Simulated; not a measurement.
## MnSn2 (I4/mcm): relaxation for a chemical potential

A reference phase for chemical potentials: MnSn2 (I4/mcm).

Calculated with an electronic-structure code; plane-wave PAW DFT, r2SCAN; relaxation of a reference phase for chemical potentials; PAW set soft_1.

In doubt: warnings of the run leave room for a lower electronic state, so energies may not be the lowest and differences between runs may mislead.

### 1. Starting point

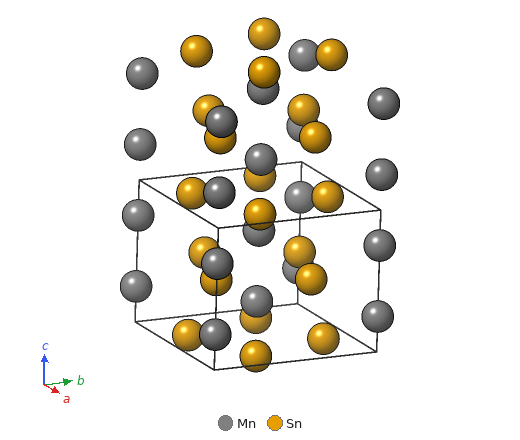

The cell as given, slightly off an axis (manganese grey, tin orange). 1×1×2 cells are drawn. This picture shows the conventional cell, with its axes. Some periodic images of atoms are drawn too.

### 2. Reference phase

Cell and atoms are relaxed together, until forces and stress fall under their thresholds.

The input, r2scan/input.yaml:

```yaml
crystal:
  lattice:
    - [-3.311199, 3.311199, 2.711264]
    - [3.311199, -3.311199, 2.711264]
    - [3.311199, 3.311199, -2.711264]
  atoms:
    - { symbol: Mn, position: [0.75, 0.75, 0.0], spin: 4.0 }
    - { symbol: Mn, position: [0.25, 0.25, 0.0], spin: 4.0 }
    - { symbol: Sn, position: [0.663738, 0.163738, 0.827476] }
    - { symbol: Sn, position: [0.336262, 0.836262, 0.172524] }
    - { symbol: Sn, position: [0.836262, 0.663738, 0.5] }
    - { symbol: Sn, position: [0.163738, 0.336262, 0.5] }
magnetization:
  spin_polarized: true
basis:
  ecutwfc: 500
  xc_grid: 2
hamiltonian:
  xc: r2scan
  pseudopotentials: { kind: paw, paw: { folder: soft_1 } }
kpoints:
  mp_grid: { grid: [9, 9, 9] }
scf:
  occupations: { method: fermi_dirac, width: 0.05 }
  max_iter: 150
output:
  forces: true
  stress: true
relax:
  f_tol: 0.01
  max_steps: 60
  cell: {}
checkpoint:
  write: "../r2scan.run"
  compress: false
  write_wavefunctions: false
  write_every: 100000
```

Run with:

```
$ dft run input.yaml --threads 4 --pin off --max-ram 6594MiB --backend cpu --events-out ev --progress --plain --runs-dir out
```

Numbers of over 12 decimals in the logs are rounded to 6 here.

What it wrote:

```text
[... repeated set-up lines and file paths are left out, and long positions are rounded to six places ...]
Engine: dft, aarch64-unknown-linux-gnu
Pseudopotentials: kind: paw
Pseudopotential: Mn, paw, valence charge 15, recommended cutoff 500 eV (meta_gga), soft_1/Mn.paw
Pseudopotential: Sn, paw, valence charge 14, recommended cutoff 500 eV (meta_gga), soft_1/Sn.paw
Functional definition: r2SCAN
  parameter k0 = 0.174
  parameter k1 = 0.065
  parameter a1 = 4.9479
  exchange = r2scan_x(k0 = k0, k1 = k1, a1 = a1)
  correlation = r2scan_c
Crystal: 6 atoms, lattice volume = 118.906 Å³
Basis set: ecut = 500 eV, 2953 PW (Γ), exchange–correlation on 80×80×80 points (8 copies of the dense FFT grid, shifted against one another)
Bands: 57, of which v1, the nominal top of the filled ones, is band 43 counted from 1 (42 counted from 0)
Symmetry: 16 space group operations
Space group: I4/mcm (ITA 140), of the structure as read, at distance tolerance 4.9e-5 Å
Magnetic group: BNS 140.541 (UNI 1201), of the structure as read, at distance tolerance 4.9e-5 Å
k-points: 75 of 729
Non-local potential: Mn, projectors of the file, l = 0: 3, l = 1: 2, l = 2: 3, l = 3: 1
Non-local potential: Sn, projectors of the file, l = 0: 2, l = 1: 2, l = 2: 2, l = 3: 1
PAW form: soft (Blöchl's): semilocal exchange-correlation on the pseudo side does not see the compensation charge
PAW frozen core: Mn, regenerated for the run's functional (the file was generated under x = pbe(κ = 0.804, μ = 0.219515), c = pbe(β = 0.066725))
PAW frozen core: Sn, regenerated for the run's functional (the file was generated under x = pbe(κ = 0.804, μ = 0.219515), c = pbe(β = 0.066725))
PAW one-centre angular grid: Mn, 590 points (default); XC on 160 Gauss nodes
PAW one-centre angular grid: Sn, 590 points (default); XC on 160 Gauss nodes
Initial density: superposition of atomic densities (chi_scale 0.1, normalization cell)
Starting moments: Σ|m| = 8 μB on 2 of 6 sites
Initial wavefunctions: pseudopotential atomic-orbital guess
Functional: x = r2scan, c = r2scan; τ floored in thin density (d = 2e-4 eV/Å³)
iter 1 solved again at ethr=2.10e-3 eV; its pass at ethr=3.10e-3 eV (dr2=1.81e0 eV) is discarded
SCF iter   1: F=—  HF=-31960.735452 eV  |F-HF|=—  |Δ(HF+E_count)|=         —  Δρ=1.83e-2 (↑1.20e-2 ↓1.83e-2)  dr2=1.84e0  dr2_τ=1.39e-2  dr2_m=5.41e-2  M=6.869 μB ∫|m|=7.894 μB  β_m=1.00  ethr=2.10e-3  ⟨swp⟩=2.4  Hψ=46884  notcnv=0
Mixer restart at iter 1: flushing history
preconditioner: auto → Kerker (q_TF=auto, 2.585 Å⁻¹)  [metal: Δε(μ)=0.007 eV  Ē_g=18.013 eV  σ=0.050 eV  W_gap=0.04  n_scr=34 (ndim 8)  ℏωp=28.5 eV  f_vac=0.000  D(μ)=3.77/eV (n_scr^D=18)]
spin=Collinear: Kerker preconditioning applied to the charge; magnetization (m = ρ↑ − ρ↓) channel mixes plain (no charge-response kernel on spin).
SCF iter   2: F=—  HF=-31961.589135 eV  |F-HF|=—  |Δ(HF+E_count)|=   8.54e-1  Δρ=1.42e-2 (↑1.26e-2 ↓1.42e-2)  dr2=1.74e0  dr2_τ=2.60e-3  dr2_m=5.22e-3  M=6.557 μB ∫|m|=8.024 μB  β_m=1.00  ethr=2.10e-3  ⟨swp⟩=2.5  Hψ=12859  notcnv=0  defer=585  κ⁻¹=1.0e0(r=1)
SCF iter   3: F=—  HF=-31962.187111 eV  |F-HF|=—  |Δ(HF+E_count)|=   5.98e-1  Δρ=1.34e-2 (↑8.78e-3 ↓1.34e-2)  dr2=1.43e0  dr2_τ=2.05e-3  dr2_m=1.15e-2  M=6.332 μB ∫|m|=7.967 μB  β_m=1.00  ethr=2.02e-3  ⟨swp⟩=2.0  Hψ=10857  notcnv=0  defer=696  κ⁻¹=3.7e-1(r=2)
SCF iter   4: F=—  HF=-31962.270593 eV  |F-HF|=—  |Δ(HF+E_count)|=   8.35e-2  Δρ=6.76e-3 (↑6.76e-3 ↓5.47e-3)  dr2=3.92e-1  dr2_τ=8.41e-4  dr2_m=4.65e-3  M=5.750 μB ∫|m|=7.618 μB  β_m=1.00  ethr=1.66e-3  ⟨swp⟩=3.0  Hψ=13087  notcnv=0  defer=694  κ⁻¹=3.0e-2(r=3)
SCF iter   5: F=—  HF=-31962.056908 eV  |F-HF|=—  |Δ(HF+E_count)|=   2.14e-1  Δρ=6.10e-3 (↑5.53e-3 ↓6.10e-3)  dr2=9.69e-2  dr2_τ=1.96e-3  dr2_m=3.25e-4  M=5.637 μB ∫|m|=7.402 μB  β_m=1.00  ethr=4.55e-4  ⟨swp⟩=2.3  Hψ=12693  notcnv=0  defer=656  κ⁻¹=1.1e-2(r=4)
SCF iter   6: F=—  HF=-31962.447252 eV  |F-HF|=—  |Δ(HF+E_count)|=         —  Δρ=5.65e-3 (↑5.65e-3 ↓1.32e-3)  dr2=3.28e-2  dr2_τ=2.41e-4  dr2_m=8.21e-3  M=5.619 μB ∫|m|=7.407 μB  β_m=1.00  ethr=1.13e-4  ⟨swp⟩=2.1  Hψ=16566  notcnv=0  defer=656
Mixer restart at iter 6: flushing history
SCF iter   7: F=—  HF=-31962.463306 eV  |F-HF|=—  |Δ(HF+E_count)|=   1.61e-2  Δρ=2.71e-3 (↑2.71e-3 ↓2.32e-3)  dr2=2.37e-2  dr2_τ=1.95e-4  dr2_m=7.70e-5  M=5.625 μB ∫|m|=7.393 μB  β_m=1.00  ethr=3.81e-5  ⟨swp⟩=1.8  Hψ=9706  notcnv=0  defer=656  κ⁻¹=1.0e0(r=1)
SCF iter   8: F=—  HF=-31962.478377 eV  |F-HF|=—  |Δ(HF+E_count)|=   1.51e-2  Δρ=1.96e-3 (↑1.30e-3 ↓1.96e-3)  dr2=1.13e-2  dr2_τ=9.73e-5  dr2_m=1.66e-4  M=5.639 μB ∫|m|=7.398 μB  β_m=1.00  ethr=2.76e-5  ⟨swp⟩=2.0  Hψ=10445  notcnv=0  defer=656  κ⁻¹=1.6e-1(r=2)
SCF iter   9: F=—  HF=-31962.484518 eV  |F-HF|=—  |Δ(HF+E_count)|=   6.14e-3  Δρ=5.35e-4 (↑5.35e-4 ↓5.31e-4)  dr2=1.31e-3  dr2_τ=6.70e-6  dr2_m=2.67e-5  M=5.669 μB ∫|m|=7.425 μB  β_m=1.00  ethr=1.31e-5  ⟨swp⟩=2.0  Hψ=16647  notcnv=0  defer=657  κ⁻¹=2.8e-3(r=3)
SCF iter  10: F=—  HF=-31962.484734 eV  |F-HF|=—  |Δ(HF+E_count)|=   2.16e-4  Δρ=4.58e-4 (↑3.26e-4 ↓4.58e-4)  dr2=3.27e-4  dr2_τ=7.42e-6  dr2_m=1.54e-5  M=5.675 μB ∫|m|=7.433 μB  β_m=1.00  ethr=1.52e-6  ⟨swp⟩=2.0  Hψ=12190  notcnv=0  defer=648  κ⁻¹=1.9e-3(r=4)
SCF iter  11: F=—  HF=-31962.485732 eV  |F-HF|=—  |Δ(HF+E_count)|=   9.97e-4  Δρ=1.90e-4 (↑1.40e-4 ↓1.90e-4)  dr2=8.98e-5  dr2_τ=8.83e-7  dr2_m=6.07e-6  M=5.667 μB ∫|m|=7.426 μB  β_m=1.00  ethr=3.80e-7  ⟨swp⟩=2.0  Hψ=15599  notcnv=0  defer=650  κ⁻¹=6.6e-4(r=5)
SCF iter  12: F=—  HF=-31962.485818 eV  |F-HF|=—  |Δ(HF+E_count)|=   8.63e-5  Δρ=1.43e-4 (↑1.21e-4 ↓1.43e-4)  dr2=9.22e-5  dr2_τ=4.20e-7  dr2_m=3.36e-7  M=5.664 μB ∫|m|=7.424 μB  β_m=1.00  ethr=1.04e-7  ⟨swp⟩=2.0  Hψ=15037  notcnv=0  defer=652  κ⁻¹=1.6e-4(r=6)
SCF iter  13: F=—  HF=-31962.485858 eV  |F-HF|=—  |Δ(HF+E_count)|=   3.97e-5  Δρ=8.18e-5 (↑8.18e-5 ↓4.28e-5)  dr2=1.10e-5  dr2_τ=9.31e-8  dr2_m=2.26e-6  M=5.661 μB ∫|m|=7.420 μB  β_m=1.00  ethr=1.04e-7  ⟨swp⟩=2.0  Hψ=15018  notcnv=0  defer=653  κ⁻¹=6.0e-5(r=7)
SCF iter  14: F=—  HF=-31962.485867 eV  |F-HF|=—  |Δ(HF+E_count)|=   9.50e-6  Δρ=1.92e-5 (↑1.27e-5 ↓1.92e-5)  dr2=6.70e-7  dr2_τ=6.31e-9  dr2_m=7.77e-8  M=5.661 μB ∫|m|=7.421 μB  β_m=1.00  ethr=1.28e-8  ⟨swp⟩=2.0  Hψ=15084  notcnv=0  defer=653  κ⁻¹=4.2e-6(r=8)
SCF iter  15: F=—  HF=-31962.485871 eV  |F-HF|=—  |Δ(HF+E_count)|=   4.07e-6  Δρ=9.34e-6 (↑8.86e-6 ↓9.34e-6)  dr2=2.18e-7  dr2_τ=2.60e-9  dr2_m=4.98e-9  M=5.662 μB ∫|m|=7.421 μB  β_m=1.00  ethr=7.79e-10  ⟨swp⟩=2.0  Hψ=15068  notcnv=0  defer=653  κ⁻¹=2.5e-6(r=8)
[...]
relax step   6: F+E_penalty+E_count = -31962.57301836 eV  Δ(F+E_penalty+E_count) = -2.467e-3 eV  max|allowed force component| = 9.593e-4 eV/Å  Δτ_max = 0.0000 Å  P = +0.048 GPa  Ω = 129.264 Å³  stress off target by 6.23e-2 GPa  SCF on the basis re-selected at this cell (its energy is not comparable with the rows above)  (14 SCF iters)
relax step   7: F+E_penalty+E_count = -31962.57301372 eV  Δ(F+E_penalty+E_count) = +4.641e-6 eV  max|allowed force component| = 1.037e-3 eV/Å  Δτ_max = 0.0008 Å  P = -0.006 GPa  Ω = 129.418 Å³  energy of the carried Pulay correction = -2.719e-5 eV  (11 SCF iters, dr2 threshold 9.70e-9 eV, accepted)
iter 1 solved again at ethr=5.73e-8 eV; its pass at ethr=3.10e-3 eV (dr2=4.93e-5 eV) is discarded
SCF iter   1: F=—  HF=-31962.573007 eV  |F-HF|=—  |Δ(HF+E_count)|=         —  Δρ=1.57e-5 (↑1.57e-5 ↓9.37e-6)  dr2=5.32e-7  dr2_τ=3.80e-9  dr2_m=2.88e-8  M=7.017 μB ∫|m|=8.460 μB  β_m=1.00  ethr=5.73e-8  ⟨swp⟩=3.9  Hψ=60154  notcnv=0
SCF iter   2: F=—  HF=-31962.573039 eV  |F-HF|=—  |Δ(HF+E_count)|=   3.20e-5  Δρ=1.39e-5 (↑1.39e-5 ↓3.16e-6)  dr2=1.43e-7  dr2_τ=5.48e-9  dr2_m=5.83e-8  M=7.017 μB ∫|m|=8.460 μB  β_m=1.00  ethr=6.18e-10  ⟨swp⟩=3.1  Hψ=16016  notcnv=0  κ⁻¹=1.0e0(r=1)
SCF iter   3: F=—  HF=-31962.573039 eV  |F-HF|=—  |Δ(HF+E_count)|=   1.56e-7  Δρ=5.82e-6 (↑5.82e-6 ↓3.55e-6)  dr2=5.40e-8  dr2_τ=1.46e-9  dr2_m=3.07e-9  M=7.017 μB ∫|m|=8.460 μB  β_m=1.00  ethr=1.66e-10  ⟨swp⟩=2.0  Hψ=12225  notcnv=0  κ⁻¹=1.6e-2(r=2)
SCF iter   4: F=—  HF=-31962.573039 eV  |F-HF|=—  |Δ(HF+E_count)|=   1.16e-7  Δρ=3.70e-6 (↑3.70e-6 ↓2.75e-6)  dr2=2.53e-8  dr2_τ=8.39e-10  dr2_m=7.96e-10  M=7.017 μB ∫|m|=8.460 μB  β_m=1.00  ethr=6.28e-11  ⟨swp⟩=1.9  Hψ=9115  notcnv=0  κ⁻¹=3.6e-4(r=3)
SCF iter   5: F=—  HF=-31962.573040 eV  |F-HF|=—  |Δ(HF+E_count)|=   1.35e-7  Δρ=1.95e-6 (↑1.95e-6 ↓1.38e-6)  dr2=6.30e-9  dr2_τ=2.99e-10  dr2_m=2.73e-10  M=7.017 μB ∫|m|=8.460 μB  β_m=1.00  ethr=2.94e-11  ⟨swp⟩=2.0  Hψ=12373  notcnv=0  κ⁻¹=1.7e-5(r=4)
SCF iter   6: F=—  HF=-31962.573040 eV  |F-HF|=—  |Δ(HF+E_count)|=   6.66e-8  Δρ=9.91e-7 (↑9.91e-7 ↓7.40e-7)  dr2=1.86e-9  dr2_τ=8.10e-11  dr2_m=6.81e-11  M=7.017 μB ∫|m|=8.460 μB  β_m=1.00  ethr=7.32e-12  ⟨swp⟩=1.7  Hψ=9259  notcnv=0  κ⁻¹=6.4e-6(r=5)
SCF iter   7: F=—  HF=-31962.573040 eV  |F-HF|=—  |Δ(HF+E_count)|=   2.40e-8  Δρ=1.55e-7 (↑1.55e-7 ↓9.06e-8)  dr2=3.37e-11  dr2_τ=9.80e-13  dr2_m=5.02e-12  M=7.017 μB ∫|m|=8.460 μB  β_m=1.00  ethr=2.16e-12  ⟨swp⟩=2.0  Hψ=12928  notcnv=0  κ⁻¹=2.7e-6(r=6)
SCF iter   8: F=—  HF=-31962.573040 eV  |F-HF|=—  |Δ(HF+E_count)|=  9.46e-11  Δρ=7.44e-8 (↑7.44e-8 ↓7.11e-8)  dr2=2.80e-11  dr2_τ=1.92e-13  dr2_m=2.28e-13  M=7.017 μB ∫|m|=8.460 μB  β_m=1.00  ethr=1.00e-12  ⟨swp⟩=1.0  Hψ=8550  notcnv=0  κ⁻¹=4.5e-7(r=7)
SCF iter   9: F=—  HF=-31962.573040 eV  |F-HF|=—  |Δ(HF+E_count)|=  2.07e-10  Δρ=1.46e-7 (↑1.16e-7 ↓1.46e-7)  dr2=1.16e-10  dr2_τ=2.12e-13  dr2_m=1.02e-12  M=7.017 μB ∫|m|=8.460 μB  β_m=1.00  ethr=1.00e-12  ⟨swp⟩=1.0  Hψ=8550  notcnv=0  κ⁻¹=1.7e-7(r=8)
SCF iter  10: F=—  HF=-31962.573040 eV  |F-HF|=—  |Δ(HF+E_count)|=  3.64e-12  Δρ=1.27e-7 (↑1.15e-7 ↓1.27e-7)  dr2=9.62e-11  dr2_τ=2.64e-13  dr2_m=8.48e-13  M=7.017 μB ∫|m|=8.460 μB  β_m=1.00  ethr=1.00e-12  ⟨swp⟩=1.0  Hψ=8550  notcnv=0  κ⁻¹=2.8e-6(r=8)
SCF iter  11: F=—  HF=-31962.573040 eV  |F-HF|=—  |Δ(HF+E_count)|=  1.20e-10  Δρ=5.11e-8 (↑2.53e-8 ↓5.11e-8)  dr2=6.55e-12  dr2_τ=6.57e-14  dr2_m=8.04e-13  M=7.017 μB ∫|m|=8.460 μB  β_m=1.00  ethr=1.00e-12  ⟨swp⟩=1.5  Hψ=9419  notcnv=0  κ⁻¹=1.1e-6(r=8)
SCF iter  12: F=-31962.573040 eV  HF=-31962.573040 eV  |F-HF|=7.28e-12  |Δ(HF+E_count)|=  1.46e-11  Δρ=3.94e-8 (↑1.64e-8 ↓3.94e-8)  dr2=5.11e-12  dr2_τ=3.43e-14  dr2_m=2.91e-13  M=7.017 μB ∫|m|=8.460 μB  ethr=1.00e-12  ⟨swp⟩=3.0  Hψ=25526  notcnv=0
SCF 8 converged in 12 iterations: F = -31962.573040 eV  dr2 = 5.11e-12
relax step   8: F+E_penalty+E_count = -31962.57303962 eV  Δ(F+E_penalty+E_count) = -2.590e-5 eV  max|allowed force component| = 1.033e-3 eV/Å  Δτ_max = 0.0000 Å  P = -0.006 GPa  Ω = 129.418 Å³  stress off target by 5.99e-3 GPa  SCF on the basis re-selected at this cell (its energy is not comparable with the rows above)  (12 SCF iters)
basis re-selected at this cell: Δ(F+E_penalty+E_count) = -2.590e-5 eV, ΔP = +0.000 GPa vs the last step (what re-selecting the basis moved, of the pressure what is left beyond the Pulay correction that the steps carried, after the strain that the cell walked [...]
WARN: an SCF from antiferromagnetic starting moments (-4.00, 4.00, 0.00, 0.00, 0.00, 0.00 Bohr magnetons, atom by atom) was not made, by what the run has read of turns of its moments that order reads lower: the deck asks for what bars it, or types moments [...]
SCF converged after 12 iterations
Stability not checked: this state was not tested for a lower state beside it, because the mixer in use, unlike msr1, does not test its closes by its own steps (another_mixer; see scf.mixing.algorithm and scf.lower_state_search)
Magnetization: 7.0167 μB (46.5084 up, 39.4916 down)
Absolute magnetization: 8.4775 μB (∫|ρ↑−ρ↓|, with the PAW one-centre terms)
Spin contamination: 0.7737 ħ² per cell (⟨S²⟩ above its minimum at these occupations)
Per-site moments (μB) at R_I (Å): [(3.743893, 1.155670), (3.743893, 1.155670), (-0.078378, 1.196970), [... 3 left out ...]
Free energy (F): -31962.573040 eV
Harris-Foulkes:  -31962.573040 eV  (|F-HF|=7.28e-12)
Internal energy: -31962.543400 eV  (E = F + TS)
E sigma→0 (E₀):  -31962.558220 eV
Entropy (-TS):   -0.029640 eV (-4.940 meV/atom)
Fermi energy:    12.716154 eV
--- Per-component energies (eV) ---
  E_band       = -840.794456
  E_kinetic    = 1299.942428
  E_local      = -8646.519236  (includes V_loc(G=0)·N_el)
  E_nonlocal   = 1512.461084
  E_hartree    = 3838.470020
  E_xc         = -665.643678
  E_vxc        = -643.605697  (∫ρ·V_xc dr)
  E_paw        = -20265.743742  (= ΣΔE_a)
  E_vpaw       = -2084.391053  (= ΣTr[D̂ρ^β])
  E_aug_tail   = 0.000522  (compensation charges beyond the density's cutoff)
  E_vtau       = 44.377616  (kinetic-family band-sum trace: ∫τ·v_τ [+ j·A + Jᵃ·Aᵃ] dr)
  E_ewald      = -9037.885998
  E_core_change = 2.375200  (= ΣΔE_core)
  E_smearing   = -0.029640  (= −TS)
  E_closure    = 0.000000  (closes the sum)
  Σ components = -31962.573040   (vs F -31962.573040, Δ=0.00e0)
--- Forces (eV/Å), atoms counted from 1 ---
  atom   1  Mn     0.00000000     0.00000000     0.00000000
  atom   2  Mn     0.00000000    -0.00000000    -0.00000000
  atom   3  Sn    -0.00103328    -0.00103328     0.00000000
  atom   4  Sn     0.00103328     0.00103328    -0.00000000
  atom   5  Sn    -0.00103328     0.00103328    -0.00000000
  atom   6  Sn     0.00103328    -0.00103328     0.00000000
  max |Σ_I F_I| component: 9.97e-18 eV/Å
--- Stress (GPa, compression-positive) ---
       -0.005295       0.000000       0.000000
        0.000000      -0.005295      -0.000000
        0.000000      -0.000000      -0.005993
  P = ⅓ Tr σ = -0.0055 GPa (-0.055 kbar)
--- Relaxed structure (6 steps of the walk, 6 accepted, 2 SCFs on fresh bases) ---
  F+E_penalty+E_count = -31962.57303962 eV   max|allowed force component| = 1.033e-3 eV/Å   (the final SCF, on the basis selected at the relaxed cell)
  cell:  # Å, volume = 129.4176 Å³
    - [-3.398300, 3.398300, 2.801624]
    - [3.398300, -3.398300, 2.801624]
    - [3.398300, 3.398300, -2.801624]
  atoms:
    - { symbol: Mn, position: [0.75, 0.75, -8.704311565661365e-19] }
    - { symbol: Mn, position: [0.250000, 0.250000, -8.70431156566136e-19] }
    - { symbol: Sn, position: [0.663979, 0.163979, 0.827959] }
    - { symbol: Sn, position: [0.336021, 0.836021, 0.172041] }
    - { symbol: Sn, position: [0.836021, 0.663979, 0.5] }
    - { symbol: Sn, position: [0.163979, 0.336021, 0.5] }
```

Wall time 4.9 min (4 threads of Arm Neoverse V2, shared host); peak memory 1.3 GiB; 19 min of CPU time.

The steps of the relaxation:

| step | energy less that of the first step (eV) | largest force component (eV/Å) | pressure (GPa) | volume (Å³) |
| --- | --- | --- | --- | --- |
| 1 | 0.0000 | 0.0310 | 2.66 | 118.91 |
| 2 | -0.0531 | 0.1192 | 0.70 | 126.52 |
| 3 | -0.0796 | 0.0574 | 0.15 | 128.97 |
| 4 | -0.0844 | 0.0092 | -0.13 | 129.71 |
| 5 | -0.0847 | 0.0009 | 0.03 | 129.26 |
| 6 | -0.0871 | 0.0010 | 0.05 | 129.26 |
| 7 | -0.0871 | 0.0010 | -0.01 | 129.42 |
| 8* | -0.0872 | 0.0010 | -0.01 | 129.42 |

Relaxation steps marked * repeat the geometry before them on a plane-wave basis chosen anew for their cell, so energy and pressure can jump there. The log counts 2 steps on a newly chosen plane-wave basis, not all of them marked here; energy and pressure can jump at such steps.

The run keeps the 16 symmetry operations that it works with, so distortions that break them were not tested.

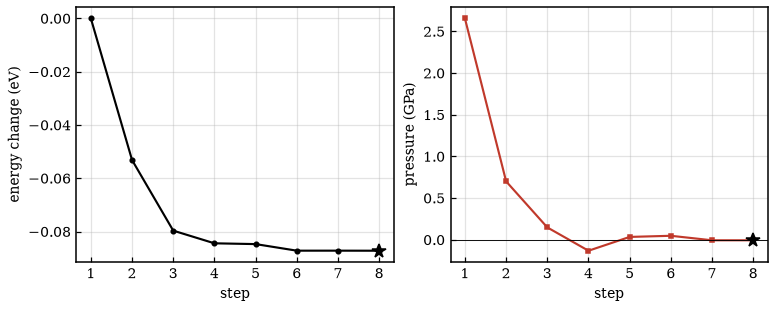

Energy and pressure along the relaxation. Stars mark steps on a basis chosen anew.

| conventional cell, symmetrised | before | after | change |
| --- | --- | --- | --- |
| a (Å) | 6.622 | 6.797 | +2.6 % |
| b (Å) | 6.622 | 6.797 | +2.6 % |
| c (Å) | 5.423 | 5.603 | +3.3 % |
| volume (Å³/atom) | 19.82 | 21.57 | +8.8 % |

Final coordinates:

```xyz
6
Lattice="-3.3983 3.3983 2.8016 3.3983 -3.3983 2.8016 3.3983 3.3983 -2.8016" Properties=species:S:1:pos:R:3 pbc="T T T"
Mn    0.0000    0.0000    4.2024
Mn    0.0000    0.0000    1.4008
Sn    1.1145    4.5128    0.0000
Sn    2.2838   -1.1145    2.8016
Sn    1.1145    2.2838    2.8016
Sn    2.2838    1.1145    0.0000
```

This step gave:

```
total moment                          : 7.017 μB
integral of the absolute spin density : 8.478 μB
site moments                          : 3.744, 3.744, -0.07838, -0.07838, -0.07838, -0.07838 μB
spin contamination                    : 0.7737
energy per atom on the program's zero : -5327.0930 eV
```

Site moment by atom:

```csv
atom,site moment (μB)
Mn1,3.74
Mn2,3.74
Sn3,-0.08
Sn4,-0.08
Sn5,-0.08
Sn6,-0.08
```

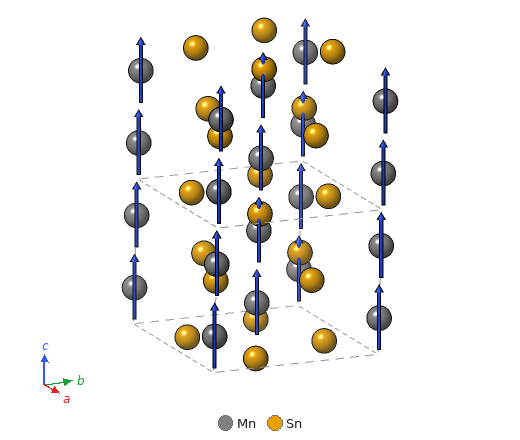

Site moment as arrows, the longest 3.74 μB. Up and down stand for the sign. Arrows give size and sign along the axis of quantisation, drawn up and down the page. 1×1×2 conventional cells are drawn. Some periodic images of atoms are drawn too.

The relaxation ends with a largest force component of 0.0010 eV/Å and a pressure of -0.01 GPa.

### 3. What came out

| Item | Value |
| --- | --- |
| formation energy from Mn (gamma-Mn, layered antiferromagnet) and Sn (alpha-Sn (diamond)) | 0.026 eV/atom |
| volume per atom, start and end | 19.82 and 21.57 Å³ |
| cell vectors at the end, lengths | 5.563, 5.563, 5.563 Å |
| total moment per atom | 1.17 μB |

What this shows: The cell grew by 8.8 % in volume. The energy per atom is on the program's own zero and has a meaning only in differences between runs alike. One magnetic start was tried, so a lower magnetic order may exist. The volume grew by 9 %, more than a sound relaxation gives for such a solid, so this energy is no safe reference.

[Logs are printed without paths, hosts, clocks, repeated set-up lines and the standing remarks that a program may print on its own settings, such as how far it seeks lower states.]

[Elemental Th, Pa, Ac and Ra were run at their measured lattice, without relaxation.]

[Hosts, paths, dates, database ids (printed as entryN), source tags and the programs' standing remarks are cut or masked in the printed files.]
